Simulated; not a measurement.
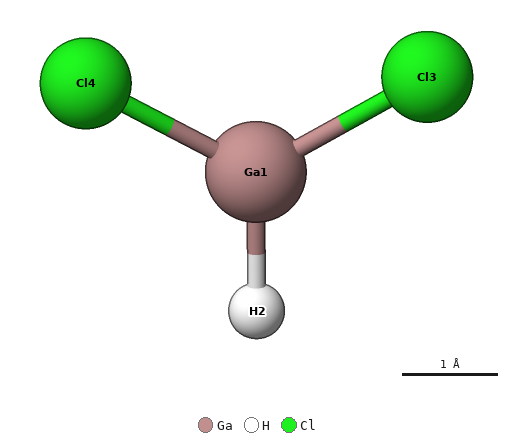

**Figure 1.** The structure as given in the input (ball-and-stick view, seen at a tilt; atoms are numbered from 1 in the order of the input). Sticks mark near contacts. Bond lengths as drawn: Cl–Ga 2.14 Å and Ga–H 1.55 Å.

Geometry relaxation, with input and output: GaHCl₂

The run: geometry relaxation of GaHCl₂. Method and program: RKS PBE0-D4/def2-TZVP.

Figures and captions count atoms from 1; the log counts them from 0 in places.

The input:
```yaml
crystal:
  periodic: [false, false, false]
  atoms:
    - {symbol: Ga, position_ang: [-0.330559, -0.107094, -0.829762]}
    - {symbol: H, position_ang: [0.570295, 1.088519, -1.229693]}
    - {symbol: Cl, position_ang: [0.256377, -2.135196, -1.201307]}
    - {symbol: Cl, position_ang: [-2.421682, 0.141244, -0.428174]}
basis:
  gaussian: {orbitals: def2-TZVP}
hamiltonian: {xc: pbe0, dispersion: d4}
relax: {f_tol: 0.005, max_steps: 200}
```

Hardware: 8 threads of Intel Xeon, 31 GiB of memory available, shared host.

Run as:
```bash
dft run in.yaml --threads 8 --pin off --events-out ev --progress --plain --max-ram 19148MiB
```

The program's output:
```
Functional definition: PBE0
  name "PBE0"
  cite "Adamo & Barone, J. Chem. Phys. 110, 6158 (1999) doi:10.1063/1.478522"
  cite "Perdew, Burke & Ernzerhof, Phys. Rev. Lett. 77, 3865 (1996) doi:10.1103/PhysRevLett.77.3865"
  parent pbe
  parameter a = 0.25
  parameter kappa = 0.804
  parameter beta = 0.06672455060314922
  exchange = (1 - a)*pbe_x(kappa = kappa, mu = beta*pi^2/3) + a*exact_x
  correlation = pbe_c(beta = beta)
993 factors; their error is unknown
mean field evaluation 1: about -77426.6080 eV, gradient 2.8e1 eV
mean field evaluation 2: about -77425.7608 eV, gradient 4.0e1 eV
mean field evaluation 4: about -77427.8725 eV, gradient 6.8e-1 eV
mean field evaluation 8: about -77428.1391 eV, gradient 1.4e-1 eV
mean field evaluation 16: about -77428.1392 eV, gradient 2.1e-5 eV
mean field -77428.13916196 eV, -2845.4316315244 hartree, gradient 2.1e-5 eV, S^2 0.000000; 0 other end points of the search recorded, 0 dependent functions left out
the calculation of the forces begins
reference -77428.13918859 eV, -2845.4316325028 hartree; 33, 33 occupied and 95, 95 virtual orbitals, 993 factors
relax step   1: F+E_penalty+E_count = -77428.22608380 eV  Δ(F+E_penalty+E_count) = +0.000e0 eV  max|allowed force component| = 5.879e-1 eV/Å  Δτ_max = 0.0000 Å  (26 SCF iters, accepted)
these checks for a lower state are left out or cut short: starts, cluster_reference, orbital_swaps, neighbouring_geometries, increment
993 factors; their error is unknown
mean field -77428.19225757 eV, -2845.4335827521 hartree, gradient 1.1e-5 eV, S^2 0.000000; 0 other end points of the search recorded, 0 dependent functions left out
the calculation of the forces begins
reference -77428.19228431 eV, -2845.4335837348 hartree; 33, 33 occupied and 95, 95 virtual orbitals, 993 factors
relax step   2: F+E_penalty+E_count = -77428.27909263 eV  Δ(F+E_penalty+E_count) = -5.301e-2 eV  max|allowed force component| = 1.372e-1 eV/Å  Δτ_max = 0.1145 Å  (29 SCF iters, accepted)
these checks for a lower state are left out or cut short: starts, cluster_reference, orbital_swaps, neighbouring_geometries, increment
993 factors; their error is unknown
mean field -77428.19430210 eV, -2845.4336578871 hartree, gradient 4.3e-5 eV, S^2 0.000000; 0 other end points of the search recorded, 0 dependent functions left out
the calculation of the forces begins
reference -77428.19432881 eV, -2845.4336588686 hartree; 33, 33 occupied and 95, 95 virtual orbitals, 993 factors
relax step   3: F+E_penalty+E_count = -77428.28136528 eV  Δ(F+E_penalty+E_count) = -2.273e-3 eV  max|allowed force component| = 2.722e-2 eV/Å  Δτ_max = 0.0112 Å  (27 SCF iters, accepted)
these checks for a lower state are left out or cut short: starts, cluster_reference, orbital_swaps, neighbouring_geometries, increment
993 factors; their error is unknown
mean field evaluation 32: about -77428.1943 eV, gradient 9.3e-2 eV
mean field -77428.19432792 eV, -2845.4336588361 hartree, gradient 5.8e-5 eV, S^2 0.000000; 0 other end points of the search recorded, 0 dependent functions left out
the calculation of the forces begins
reference -77428.19435463 eV, -2845.4336598174 hartree; 33, 33 occupied and 95, 95 virtual orbitals, 993 factors
relax step   4: F+E_penalty+E_count = -77428.28140854 eV  Δ(F+E_penalty+E_count) = -4.327e-5 eV  max|allowed force component| = 1.816e-3 eV/Å  Δτ_max = 0.0020 Å  (19 SCF iters, accepted)
```

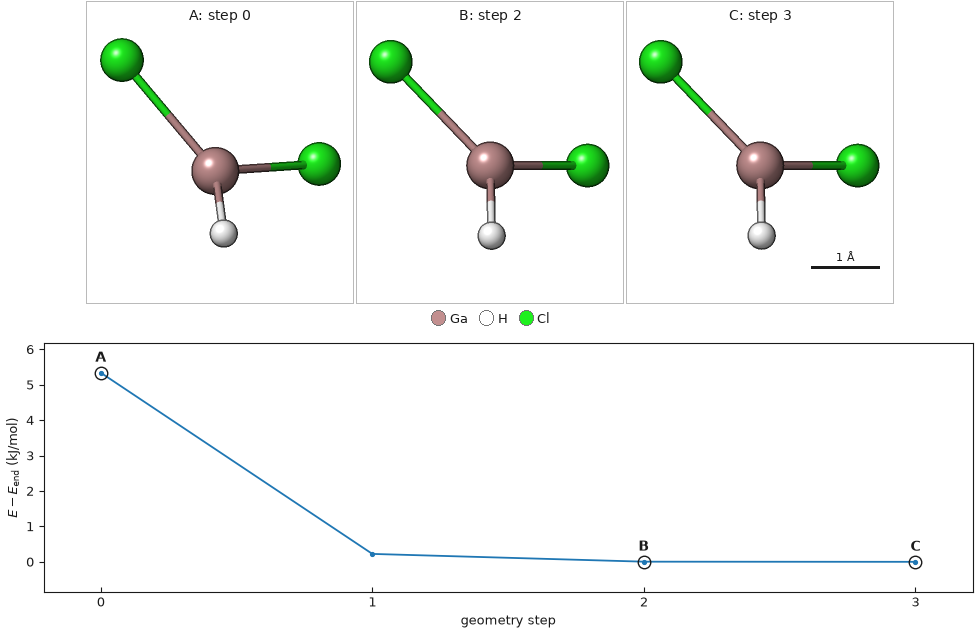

**Figure 2.** Frames of the relaxation (ball-and-stick view, seen at a tilt) above the curves, on which the letters mark them (the first geometry is step 0 here and step 1 in the log).

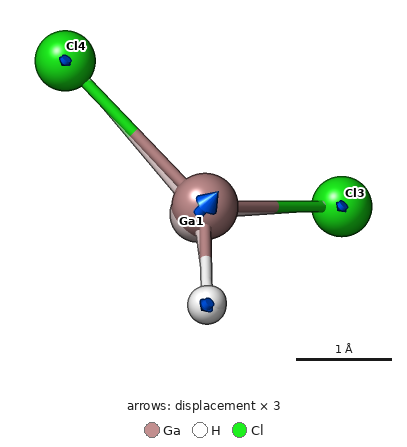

**Figure 3.** Start (faint) and end (solid) with the displacements as blue arrows, magnified 3 times (ball-and-stick view, seen at a tilt). The two geometries are laid on each other by the best rigid fit. The atom that moves furthest after the best rigid fit is Ga1 (0.13 Å). By element the largest moves are Ga 0.13 Å, H 0.05 Å, Cl 0.04 Å. Distances before and after: Ga1–Cl3 2.144 → 2.128 Å, Ga1–H2 1.550 → 1.545 Å. The energy falls by 5.34 kJ/mol in 3 geometry steps. Largest force component: 0.59 eV/Å at the start, 0.0018 eV/Å at the end. (Atoms are counted from 1 in the order of the input.)

```
993 factors; their error is unknown
mean field -77428.19432792 eV, -2845.4336588361 hartree, gradient 5.8e-5 eV, S^2 0.000000; 1 other end points of the search recorded, 0 dependent functions left out
the calculation of the forces begins
reference -77428.19435463 eV, -2845.4336598174 hartree; 33, 33 occupied and 95, 95 virtual orbitals, 993 factors
Total energy: -77428.28143525 eV, -2845.4368599712 hartree
Atom 0 at    -0.368025    -0.110531    -0.949422 Å, force     0.001520     0.001816    -0.000084 eV/Å
Atom 1 at     0.582998     1.085545    -1.176934 Å, force    -0.000816    -0.000985     0.000076 eV/Å
Atom 2 at     0.266396    -2.129983    -1.167174 Å, force    -0.000072    -0.000654    -0.000077 eV/Å
Atom 3 at    -2.406938     0.142441    -0.395405 Å, force    -0.000632    -0.000177     0.000085 eV/Å
Dipole moment:     0.219212     0.275722    -0.052518 e Å
```

Trajectory as extended XYZ (Å, eV, eV/Å), 4 frames, from step=1 to step=4:
```
4
Properties=species:S:1:pos:R:3:forces:R:3 step=1 energy=-77428.22608
Ga   -0.3306   -0.1071   -0.8298   -0.3087  -0.1635  -0.5879
H     0.5703    1.0885   -1.2297    0.0460  -0.0337   0.2587
Cl    0.2564   -2.1352   -1.2013   -0.0093   0.2181   0.2052
Cl   -2.4217    0.1412   -0.4282    0.2719  -0.0209   0.1240
4
Properties=species:S:1:pos:R:3:forces:R:3 step=2 energy=-77428.27909
Ga   -0.3649   -0.1104   -0.9390   -0.0105   0.0062  -0.0547
H     0.5882    1.0937   -1.1830   -0.0913  -0.1231   0.0463
Cl    0.2665   -2.1378   -1.1706   -0.0355   0.1318   0.0291
Cl   -2.4154    0.1419   -0.3963    0.1372  -0.0150  -0.0207
4
Properties=species:S:1:pos:R:3:forces:R:3 step=3 energy=-77428.28137
Ga   -0.3682   -0.1106   -0.9497    0.0162   0.0198  -0.0020
H     0.5843    1.0871   -1.1771   -0.0219  -0.0272   0.0044
Cl    0.2658   -2.1307   -1.1670   -0.0013   0.0072   0.0000
Cl   -2.4075    0.1417   -0.3952    0.0069   0.0002  -0.0024
4
Properties=species:S:1:pos:R:3:forces:R:3 step=4 energy=-77428.28141
Ga   -0.3680   -0.1105   -0.9494    0.0015   0.0018  -0.0001
H     0.5830    1.0855   -1.1769   -0.0008  -0.0010   0.0001
Cl    0.2664   -2.1300   -1.1672   -0.0001  -0.0007  -0.0001
Cl   -2.4069    0.1424   -0.3954   -0.0006  -0.0002   0.0001
```

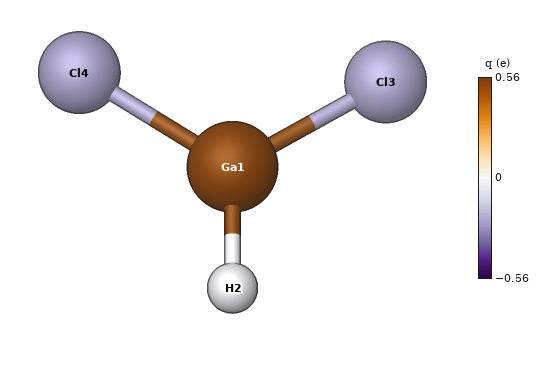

**Figure 4.** Mulliken charges, as the colour of each atom (ball-and-stick view, seen at a tilt; atoms are numbered from 1 in the order of the input; Mulliken charges depend strongly on the basis). By element: Ga +0.54, H −0.03 and Cl −0.25 e.

Key numbers:

| quantity | value |
| --- | --- |
| outcome | converged |
| total energy | −77428.2814 eV |
| mean-field energy | −77428.1944 eV |
| dispersion energy | −0.0871 eV |
| SCF solution under orbital rotations | stable |
| largest force (length of the vector) at the end | 0.002 eV/Å |
| dipole moment | 1.71 D |
| wall time | 2.7 s (CPU time 16 s) |
| peak memory | 0.51 GiB |
